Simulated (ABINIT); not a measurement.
Two runs on BN (P6_3/mmc).

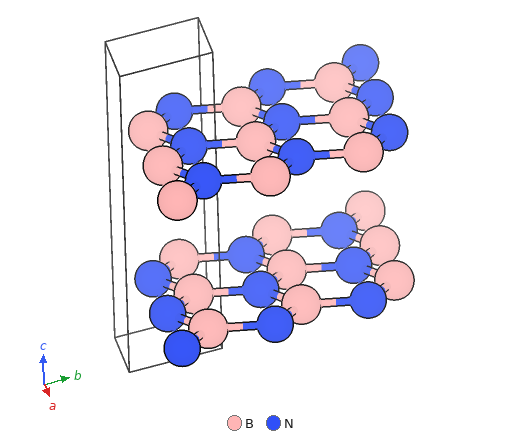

The structure (boron pink, nitrogen blue). 3×3×1 cells are drawn.

Symmetry: P6_3/mmc, No. 194, hexagonal system. Conventional cell: a = 2.504 Å, b = 2.504 Å, c = 6.661 Å, α = 90.00°, β = 90.00°, γ = 120.00°. B has 3 N at 1.45 Å nearest. Nearest to N lie 3 B at 1.45 Å. Farther neighbours and most contacts between anions are not listed.

```cif
data_structure
_symmetry_space_group_name_H-M 'P 1'
_symmetry_Int_Tables_number 1
_cell_length_a 2.5040
_cell_length_b 2.5040
_cell_length_c 6.6612
_cell_angle_alpha 90.000
_cell_angle_beta 90.000
_cell_angle_gamma 120.000
_cell_volume 36.17
loop_
_atom_site_label
_atom_site_type_symbol
_atom_site_fract_x
_atom_site_fract_y
_atom_site_fract_z
_atom_site_occupancy
B1 B 0.33333 0.66667 0.25000 1
B2 B 0.66667 0.33333 0.75000 1
N3 N 0.33333 0.66667 0.75000 1
N4 N 0.66667 0.33333 0.25000 1
```

The cell and positions come from the Crystallography Open Database and are kept as given unless a step says otherwise.

The first (ABINIT, G0W0 on LDA, norm-conserving files, 6×6×2 mesh, 182 bands, screening to 244.9 eV, Godby-Needs plasmon pole) moved the gap on the mesh from 4.12 eV to 5.75 eV.

Question: What gap does the second give (ABINIT, evGW0 on LDA, norm-conserving files, 6×6×2 mesh, 182 bands, screening to 244.9 eV, Godby-Needs plasmon pole, carried to self-consistency)?

6.00 eV, that is +0.25 eV from the first. Updating the levels in G widens the gap a little.

The 6×6×2 mesh is coarse for this cell, which bears on the long-range parts of exchange and screening.

Measured cost of this study's runs, whether or not they are used above (ABINIT, LDA, BN, 4 atoms, cutoff 36 Ha), all on 4 MPI ranks of Arm Neoverse V1, shared host:

| run | k-mesh | bands | screening cutoff | frequencies | runs | wall time |
| --- | --- | --- | --- | --- | --- | --- |
| SCF | 9×9×4 | – | – | – | 1 | 12 s |
| states at fixed density | 6×6×2 | 190 | – | – | 1 | 59 s |
| screening | 6×6×2 | 182 | 9 Ha | plasmon pole | 1 | 1.8 min |
| G0W0 self-energy | 6×6×2 | 182 | 9 Ha | plasmon pole | 1 | 93 s |
| evGW0 self-energy, one cycle | 6×6×2 | 182 | 9 Ha | plasmon pole | 3 | 25 min each |

Each time is that of one step. Some steps read the files of earlier runs, which need not all be listed here.

[Paths, hosts, dates, memory and timing lines, banners, echoed tables and standing remarks are left out of the program output.]

[Logs are printed without paths, hosts, clocks, repeated set-up lines and the standing remarks that a program may print on its own settings, such as how far it seeks lower states.]

[Runs of the session that timed out or met a known fault of the program may be left out.]

[Hosts, paths, dates, database ids (printed as entryN), source tags and the programs' standing remarks are cut or masked in the printed files.]

[G0W0 gaps are taken among the corrected bands and points alone; a level outside them can change the order at an edge.]

[Where the unnamed code stands beside ABINIT at settings called matched, ABINIT's density can come from a denser mesh and the files from another edition; pairs whose starting gaps differed by over 0.03 eV were left out, so agreement reads better than it is.]
